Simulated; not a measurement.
# Relaxation around Cl on the O site in Y₆WO₁₂

Cl on the O site in Y₆WO₁₂, a crystal with space group R3̄: neutral, in a supercell of 57 atoms whose total spin moment was set to 1 μB. The atoms were relaxed with PBEsol.

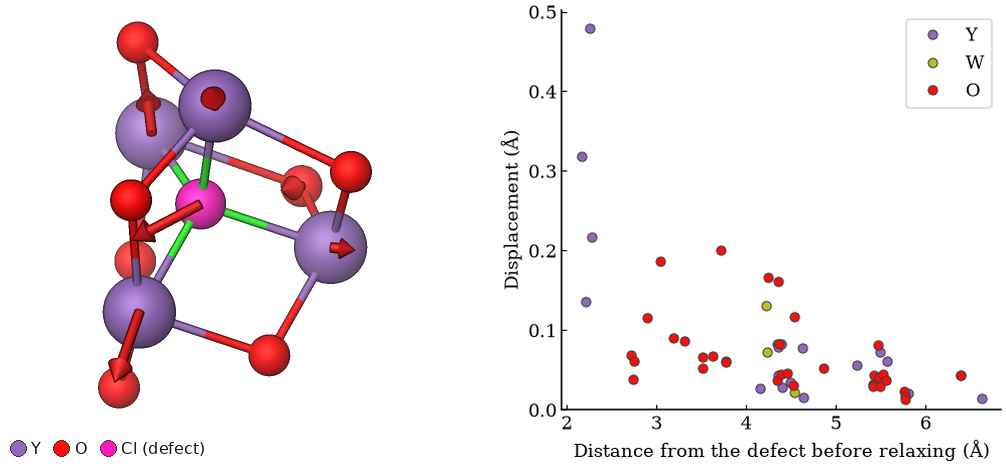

Left: the surroundings of the defect before relaxing, with arrows 3 times as long as the displacements. Right: how far each other atom moves.

The nearest neighbours of the Cl atom are four Y. Their distance from it grows from 2.23 to 2.57 Å on average. Three O from farther out come as near as that, 2.71–2.83 Å away. Cl itself leaves the site's centre by 0.43 Å. The largest displacement of another atom is 0.48 Å; beyond 4.6 Å, half the shortest distance between a defect and its periodic image, no atom moves by more than 0.09 Å.

The run (relaxation of atoms, PBEsol, spin-polarised, Y18W3ClO35, 57 atoms, k-mesh 1×1×1, cutoff 420 eV) took 6.2 min on 4 threads of Arm Neoverse V2, shared host.
